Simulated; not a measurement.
# Collinear magnetic orders of Gd2Mo2C3

A self-consistent run ends on one state, which hangs on the start. Several orders of Gd2Mo2C3 are therefore started and their energies compared.

Main program and level: unnamed code; LDA with U = 6 eV on Gd f; plane-wave spin-polarised DFT, collinear, default PAW files, self-consistent single point.

**1. The structure**

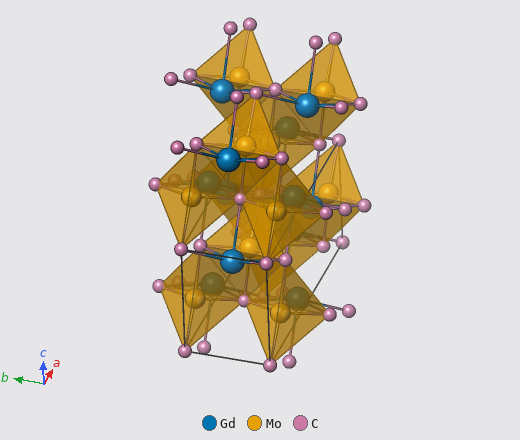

The cell as given, from a free direction (gadolinium blue, molybdenum orange, carbon pink). 1×1×2 cells are drawn. This picture shows the conventional cell, with its axes. Some periodic images of atoms are drawn too.

**2. Start 1: ferro ++**

The first start has every moment pointing the same way.

Contents of input.yaml:

```yaml
crystal:
  lattice:
    - [5.935, -1.67875, 0.0]
    - [5.935, 1.67875, 0.0]
    - [-2.259059473, 0.0, 5.2937304104]
  atoms:
    - { symbol: Gd, position: [0.39147, 0.39147, 0.18063], spin: 7.0 }
    - { symbol: Gd, position: [0.60853, 0.60853, 0.81937], spin: 7.0 }
    - { symbol: Mo, position: [0.15766, 0.15766, 0.3259] }
    - { symbol: Mo, position: [0.84234, 0.84234, 0.6741] }
    - { symbol: C, position: [0.2512, 0.2512, 0.732] }
    - { symbol: C, position: [0.7488, 0.7488, 0.268] }
    - { symbol: C, position: [0.0, 0.0, 0.0] }
magnetization:
  spin_polarized: true
kpoints:
  mp_grid: { grid: [14, 14, 8] }
hamiltonian:
  xc: lda
  hubbard:
    sites: [{ species: Gd, l: f, u_eff: 6.0 }]
    projectors: ortho-atomic
scf:
  occupations: { method: fermi_dirac, width: 0.05 }
checkpoint:
  write: ground.run
  compress: false
  write_wavefunctions: false
  write_every: 100000
output:
  write_density: true
  write_potential: true
  elf: true
  volumetric_format: npy
```

Run with:

```
$ dft run input.yaml --threads 4 --pin off --max-ram 8192MiB --backend cpu --events-out ev --progress --plain --runs-dir out
```

Numbers of over 12 decimals in the logs are rounded to 6 here.

The program printed:

```text
Engine: dft, x86_64-unknown-linux-gnu
Pseudopotentials: kind: paw
Pseudopotential: Gd, paw, valence charge 18, recommended cutoff 420 eV (normal), Gd.paw
Pseudopotential: Mo, paw, valence charge 14, recommended cutoff 420 eV (normal), Mo.paw
Pseudopotential: C, paw, valence charge 4, recommended cutoff 420 eV (normal), C.paw
Functional definition: SPW92
  exchange = slater_x
  correlation = pw_c
Crystal: 7 atoms, lattice volume = 105.487 Å³
Basis set: ecut = 420 eV, 2073 PW (Γ)
Bands: 54, of which v1, the nominal top of the filled ones, is band 38 counted from 1 (37 counted from 0)
Symmetry: 4 space group operations
Space group: C2/m (ITA 12), of the structure as read, at distance tolerance 4.7e-5 Å
Magnetic group: BNS 12.58 (UNI 65), of the structure as read, at distance tolerance 4.7e-5 Å
k-points: 429 of 1568
Non-local potential: Gd, projectors of the file, l = 0: 3, l = 1: 2, l = 2: 2, l = 3: 3
Non-local potential: Mo, projectors of the file, l = 0: 3, l = 1: 2, l = 2: 2, l = 3: 1
Non-local potential: C, projectors of the file, l = 0: 2, l = 1: 2, l = 2: 1
PAW form: soft (Blöchl's): semilocal exchange-correlation on the pseudo side does not see the compensation charge
PAW frozen core: Gd, regenerated for the run's functional, and the local potential with it (the file was generated under x = pbe(κ = 0.804, μ = 0.219515), c = pbe(β = 0.066725))
PAW frozen core: Mo, regenerated for the run's functional, and the local potential with it (the file was generated under x = pbe(κ = 0.804, μ = 0.219515), c = pbe(β = 0.066725))
PAW frozen core: C, regenerated for the run's functional, and the local potential with it (the file was generated under x = pbe(κ = 0.804, μ = 0.219515), c = pbe(β = 0.066725))
PAW one-centre angular grid: Gd, 590 points (default); XC on 64 Gauss nodes
PAW one-centre angular grid: Mo, 590 points (default); XC on 64 Gauss nodes
PAW one-centre angular grid: C, 110 points (default); XC on 64 Gauss nodes
Initial density: superposition of atomic densities (chi_scale 0.1, normalization cell, long waves kept (reshape's long-wave potential 0.03 eV rms))
Starting moments: Σ|m| = 14 μB on 2 of 7 sites
Initial wavefunctions: pseudopotential atomic-orbital guess
Functional: x = slater, c = lda
SCF iter   1: F=—  HF=-28685.191092 eV  |F-HF|=—  |Δ(HF+E_count)|=         —  Δρ=9.61e-2 (↑9.54e-2 ↓9.61e-2)  dr2=9.08e1  dr2_m=4.02e-1  M=14.272 μB ∫|m|=14.449 μB  β_m=0.30  ethr=3.10e-3  ⟨swp⟩=6.1  Hψ=158843  notcnv=0  defer=28
Mixer restart at iter 1: flushing history
preconditioner: auto → Kerker (q_TF=auto, 2.583 Å⁻¹)  [metal: Δε(μ)=0.001 eV  Ē_g=11.877 eV  σ=0.050 eV  W_gap=0.00  n_scr=38 (ndim 8)  ℏωp=27.1 eV  f_vac=0.000  D(μ)=5.48/eV (n_scr^D=50)]
spin=Collinear: Kerker preconditioning applied to the charge; magnetization (m = ρ↑ − ρ↓) channel mixes plain (no charge-response kernel on spin).
SCF iter   2: F=—  HF=-28673.085881 eV  |F-HF|=—  |Δ(HF+E_count)|=    1.21e1  Δρ=5.46e-2 (↑5.10e-2 ↓5.46e-2)  dr2=2.68e1  dr2_m=3.03e-1  M=14.164 μB ∫|m|=14.478 μB  β_m=0.46  ethr=3.10e-3  ⟨swp⟩=3.6  Hψ=108133  notcnv=0  defer=2007
SCF iter   3: F=—  HF=-28670.131604 eV  |F-HF|=—  |Δ(HF+E_count)|=    2.95e0  Δρ=2.39e-2 (↑1.91e-2 ↓2.39e-2)  dr2=1.80e0  dr2_m=1.08e-1  M=14.114 μB ∫|m|=14.534 μB  β_m=0.69  ethr=3.10e-3  ⟨swp⟩=4.5  Hψ=127384  notcnv=0  defer=1894
SCF iter   4: F=—  HF=-28670.455446 eV  |F-HF|=—  |Δ(HF+E_count)|=   3.24e-1  Δρ=1.39e-2 (↑1.17e-2 ↓1.39e-2)  dr2=1.27e0  dr2_m=8.13e-3  M=14.145 μB ∫|m|=14.596 μB  β_m=0.63  ethr=2.36e-3  ⟨swp⟩=3.4  Hψ=103178  notcnv=0  defer=2713
SCF iter   5: F=—  HF=-28670.408867 eV  |F-HF|=—  |Δ(HF+E_count)|=   4.66e-2  Δρ=7.25e-3 (↑6.99e-3 ↓7.25e-3)  dr2=4.48e-1  dr2_m=2.18e-3  M=14.143 μB ∫|m|=14.616 μB  β_m=0.69  ethr=1.67e-3  ⟨swp⟩=2.9  Hψ=75556  notcnv=0  defer=2790
SCF iter   6: F=—  HF=-28670.350815 eV  |F-HF|=—  |Δ(HF+E_count)|=   5.81e-2  Δρ=1.88e-3 (↑1.88e-3 ↓1.65e-3)  dr2=2.57e-2  dr2_m=1.49e-4  M=14.129 μB ∫|m|=14.615 μB  β_m=0.79  ethr=5.90e-4  ⟨swp⟩=2.5  Hψ=63304  notcnv=0  defer=2788
SCF iter   7: F=—  HF=-28670.347880 eV  |F-HF|=—  |Δ(HF+E_count)|=   2.93e-3  Δρ=6.66e-4 (↑6.66e-4 ↓6.13e-4)  dr2=3.91e-3  dr2_m=4.47e-6  M=14.126 μB ∫|m|=14.613 μB  β_m=0.89  ethr=3.38e-5  ⟨swp⟩=2.1  Hψ=60616  notcnv=0  defer=2772
SCF iter   8: F=—  HF=-28670.347253 eV  |F-HF|=—  |Δ(HF+E_count)|=   6.27e-4  Δρ=1.31e-4 (↑9.31e-5 ↓1.31e-4)  dr2=5.83e-5  dr2_m=1.50e-6  M=14.124 μB ∫|m|=14.613 μB  β_m=0.94  ethr=5.14e-6  ⟨swp⟩=2.6  Hψ=77738  notcnv=0  defer=2769
SCF iter   9: F=—  HF=-28670.347250 eV  |F-HF|=—  |Δ(HF+E_count)|=   3.29e-6  Δρ=4.15e-5 (↑3.86e-5 ↓4.15e-5)  dr2=1.48e-5  dr2_m=6.05e-8  M=14.124 μB ∫|m|=14.613 μB  β_m=0.97  ethr=7.67e-8  ⟨swp⟩=2.1  Hψ=69506  notcnv=0  defer=2767
SCF iter  10: F=—  HF=-28670.347248 eV  |F-HF|=—  |Δ(HF+E_count)|=   1.57e-6  Δρ=1.33e-5 (↑1.33e-5 ↓1.19e-5)  dr2=1.10e-6  dr2_m=8.90e-9  M=14.124 μB ∫|m|=14.613 μB  β_m=0.95  ethr=1.95e-8  ⟨swp⟩=2.0  Hψ=63313  notcnv=0  defer=2767
SCF iter  11: F=—  HF=-28670.347248 eV  |F-HF|=—  |Δ(HF+E_count)|=   2.16e-7  Δρ=3.46e-6 (↑3.46e-6 ↓3.39e-6)  dr2=6.44e-8  dr2_m=9.11e-10  M=14.124 μB ∫|m|=14.613 μB  β_m=0.93  ethr=1.44e-9  ⟨swp⟩=2.0  Hψ=69399  notcnv=0  defer=2767
SCF iter  12: F=-28670.347248 eV  HF=-28670.347248 eV  |F-HF|=5.77e-9  |Δ(HF+E_count)|=   1.20e-8  Δρ=1.24e-6 (↑1.24e-6 ↓1.12e-6)  dr2=8.19e-9  dr2_m=8.30e-11  M=14.124 μB ∫|m|=14.613 μB  ethr=8.47e-11  ⟨swp⟩=10.6  Hψ=185706  notcnv=0
SCF 1 converged in 12 iterations: F = -28670.347248 eV  dr2 = 8.19e-9
  greatest PAW one-centre occupation: 0.999 electrons in one spin orbital (limit 2), on the Mo atom at site 3 (counted from 0), in its partial waves of l = 0
SCF converged after 12 iterations
Magnetization: 14.1243 μB (45.0621 up, 30.9379 down)
Absolute magnetization: 14.6135 μB (∫|ρ↑−ρ↓|, with the PAW one-centre terms)
Spin contamination: 0.0735 ħ² per cell (⟨S²⟩ above its minimum at these occupations)
Per-site moments (μB) at R_I (Å): [(6.929897, 1.015853), (6.929897, 1.015853), (-0.042857, 0.851898), (-0.042857, 0.851898), (-0.029559, 0.863557), (-0.029559, 0.863557), (-0.038268, 0.851898)]
Free energy (F): -28670.347248 eV
Harris-Foulkes:  -28670.347248 eV  (|F-HF|=5.77e-9)
Internal energy: -28670.330258 eV  (E = F + TS)
E sigma→0 (E₀):  -28670.338753 eV
Entropy (-TS):   -0.016990 eV (-2.427 meV/atom)
Fermi energy:    15.339608 eV
--- Per-component energies (eV) ---
  E_band       = -141.575024
  E_kinetic    = 1960.099257
  E_local      = -5909.295312  (includes V_loc(G=0)·N_el)
  E_nonlocal   = 957.311149
  E_hartree    = 2281.852325
  E_xc         = -975.409784
  E_vxc        = -1146.311102  (∫ρ·V_xc dr)
  E_hubbard    = 0.281758  (on-site DFT+U / exact-exchange correction)
  E_vhub       = -41.600998  (the Hubbard potential's part of the band-sum identity)
  E_paw        = -18937.900620  (= ΣΔE_a)
  E_vpaw       = -525.481358  (= ΣTr[D̂ρ^β])
  E_aug_tail   = 0.000056  (compensation charges beyond the density's cutoff)
  E_ewald      = -8050.961283
  E_core_change = 3.692196  (= ΣΔE_core)
  E_smearing   = -0.016990  (= −TS)
  E_closure    = 0.000000  (closes the sum)
  Σ components = -28670.347248   (vs F -28670.347248, Δ=0.00e0)
--- Band table (eV; the first three rows and the last of 858) ---
  k-point 0 ↑: bands = [... 34 lower, 10.6162, 11.3541, 11.7099, 11.8790, 12.2966, 12.7013, 13.5734, 13.8212, ... 12 higher]
  k-point 1 ↑: bands = [... 34 lower, 10.5565, 11.5172, 11.7277, 11.8827, 12.3530, 12.6158, 13.2956, 13.7033, ... 12 higher]
  k-point 2 ↑: bands = [... 34 lower, 10.5878, 11.6879, 11.7706, 11.8913, 12.0898, 12.7674, 12.8105, 13.5141, ... 12 higher]
  k-point 428 ↓: bands = [... 34 lower, 18.2444, 18.6900, 18.7863, 18.8319, 19.0073, 19.0220, 19.0431, 19.1285, ... 12 higher]
Occupation matrices written to <dir>
```

Run time: 62 s. Hardware: 4 threads of Intel Xeon Platinum 8559C (Emerald Rapids), shared host; peak memory 3.9 GiB.

Site moment by atom:

| atom | site moment (μB) |
| --- | --- |
| Gd1 | 6.93 |
| Gd2 | 6.93 |
| Mo3 | -0.04 |
| Mo4 | -0.04 |
| C5 | -0.03 |
| C6 | -0.03 |
| C7 | -0.04 |

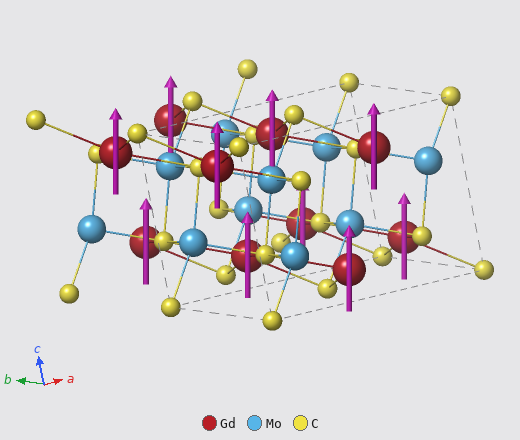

Site moment as arrows, the longest 6.93 μB. Up and down stand for the sign. Arrows give size and sign along the axis of quantisation, drawn up and down the page. 1×2×1 conventional cells are drawn. Some periodic images of atoms are drawn too.

The run ends ferromagnetic, with moments up to 6.93 μB.

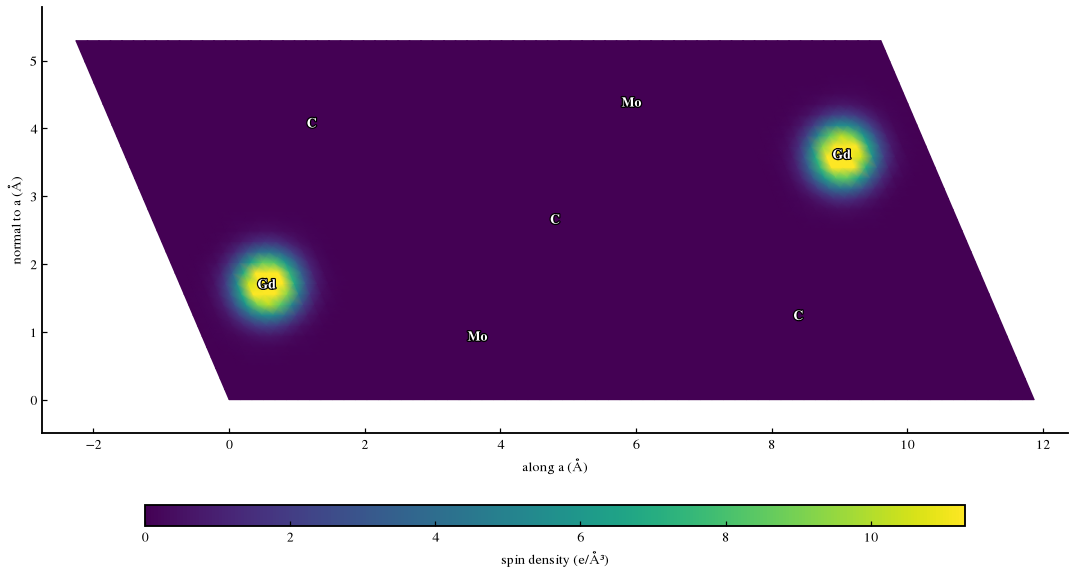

Spin density in the ac plane of the conventional cell at fractional y = 0.000, with atoms of Gd and Mo and C within 0.2 Å of it. The map starts off the cell's origin, so that atoms lie inside it.

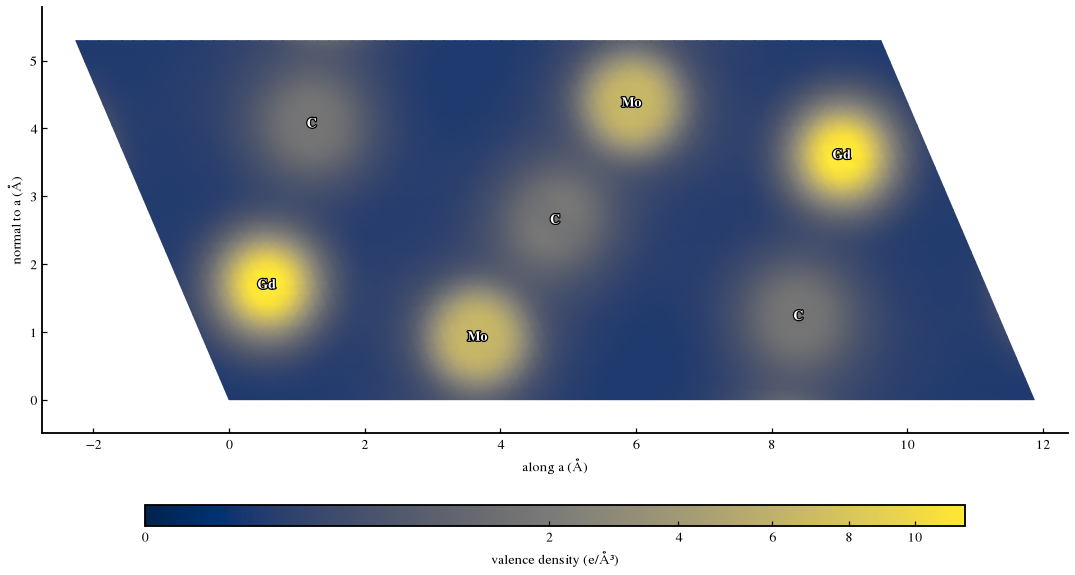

Valence density in the ac plane of the conventional cell at fractional y = 0.000, with atoms of Gd and Mo and C within 0.2 Å of it. It is the smooth field of the valence electrons, not physical close to the nuclei. The map starts off the cell's origin, so that atoms lie inside it. The colour scale is stretched toward low values.

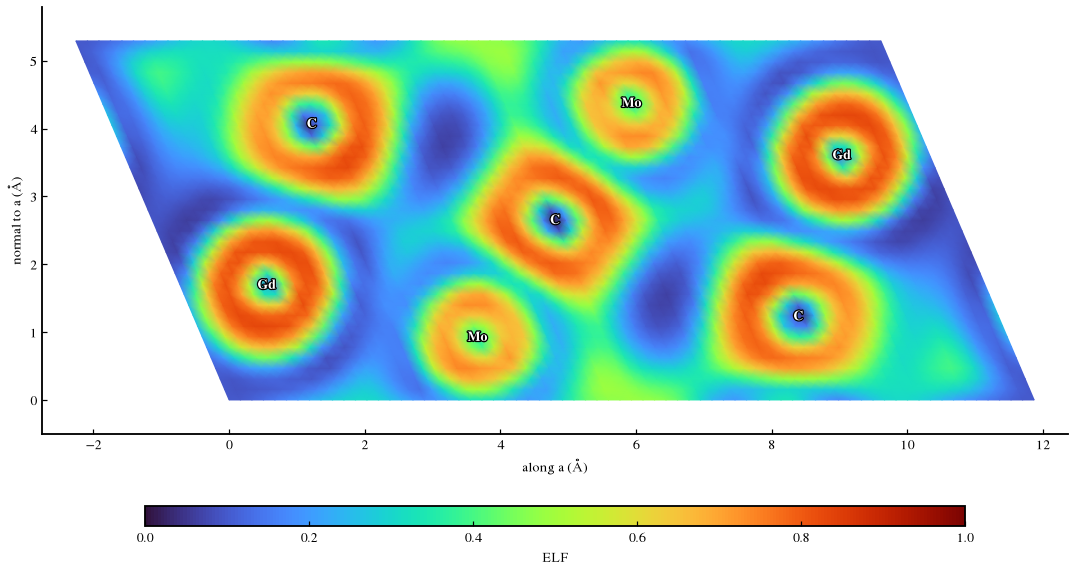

ELF in the ac plane of the conventional cell at fractional y = 0.000, with atoms of Gd and Mo and C within 0.2 Å of it. It is the smooth field of the valence electrons, not physical close to the nuclei. The map starts off the cell's origin, so that atoms lie inside it.

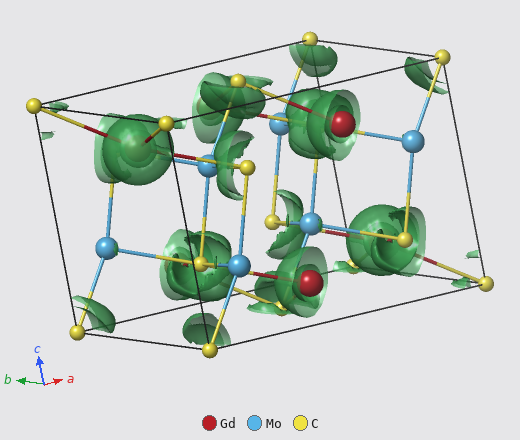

Surface of ELF = 0.76.

**3. Run 2 (antiferro q=(0,1/2,0) +−−+)**

Wavevectors q are in fractions of the reciprocal vectors of the first cell as typed.

Now an order with opposed moments, at the same cutoff and smearing.

The cell is doubled to 14 atoms to hold this order.

input.yaml, the sections that differ from step 2:

```yaml
crystal:
  lattice:
    - [5.935, -1.67875, 0.0]
    - [11.87, 3.3575, 0.0]
    - [-2.259059473, 0.0, 5.2937304104]
  atoms:
    - { symbol: Gd, position: [0.39147, 0.195735, 0.18063], spin: 7.0 }
    - { symbol: Gd, position: [0.39147, 0.695735, 0.18063], spin: -7.0 }
    - { symbol: Gd, position: [0.60853, 0.304265, 0.81937], spin: -7.0 }
    - { symbol: Gd, position: [0.60853, 0.804265, 0.81937], spin: 7.0 }
    - { symbol: Mo, position: [0.15766, 0.07883, 0.3259] }
    - { symbol: Mo, position: [0.15766, 0.57883, 0.3259] }
    - { symbol: Mo, position: [0.84234, 0.42117, 0.6741] }
    - { symbol: Mo, position: [0.84234, 0.92117, 0.6741] }
    - { symbol: C, position: [0.2512, 0.1256, 0.732] }
    - { symbol: C, position: [0.2512, 0.6256, 0.732] }
    - { symbol: C, position: [0.7488, 0.3744, 0.268] }
    - { symbol: C, position: [0.7488, 0.8744, 0.268] }
    - { symbol: C, position: [0.0, 0.0, 0.0] }
    - { symbol: C, position: [0.0, 0.5, 0.0] }
kpoints:
  mp_grid: { grid: [14, 7, 8] }
# magnetization, hamiltonian, scf, checkpoint: as in step 2
# output: removed
```

The program printed:

```text
Engine: dft, x86_64-unknown-linux-gnu
Pseudopotentials: kind: paw
Pseudopotential: Gd, paw, valence charge 18, recommended cutoff 420 eV (normal), Gd.paw
Pseudopotential: Mo, paw, valence charge 14, recommended cutoff 420 eV (normal), Mo.paw
Pseudopotential: C, paw, valence charge 4, recommended cutoff 420 eV (normal), C.paw
Functional definition: SPW92
  exchange = slater_x
  correlation = pw_c
Error: memory limit exceeded: the `cold-start seed` phase needs 8.98 GiB against the run's memory maximum of 8.00 GiB; largest carriers: wavefunctions 5.23 GiB, hubbard atomic tables 3.20 GiB, unmodelled-tail allowance 0.36 GiB, plane-wave basis 0.10 GiB, ion tables 0.07 GiB; a later phase of this entry needs more than this one; wavefunction blocks cannot be spilled: the DFT+U terms tabulate every k-point at once
with nothing else changed it takes a maximum of at least 8.98 GiB, with nothing to spare, and 9.88 GiB leaves up to a tenth: --max-ram 9.88GiB where that set the maximum, else more of the term that did, and with no share typed, where 9.88 GiB is over 0.88 of the host's memory or its container's limit, a share of 0.88 or more that holds the maximum too (--max-ram-frac F), where one does; The budget is ten elevenths of [...]
```

Run time: 13 s. Hardware: 4 threads; peak memory 3.6 GiB.

The program refused the input before any cycle.

The program's message: “Error: memory limit exceeded: the `cold-start seed` phase needs 8.98 GiB against the run's memory maximum of 8.00 GiB; largest carriers: wavefunctions 5.23 GiB, hubbard atomic tables 3.20 GiB, unmodel …”

The program's reason: memory limit exceeded: the `cold-start seed` phase needs 8.98 GiB against the run's memory maximum of 8.00 GiB.

(Continued in part 2 of 2.)

[Logs and program files are shortened in this print: banners, set-up blocks, solver, clock and traceback lines can be left out without a mark of their own.]

[Logs are printed without paths, hosts, clocks, repeated set-up lines and the standing remarks that a program may print on its own settings, such as how far it seeks lower states.]

[Hosts, paths, dates, database ids (printed as entryN), source tags and the programs' standing remarks are cut or masked in the printed files.]

[Where a cell is said to come from a database of computed structures, the database is the Materials Project.]
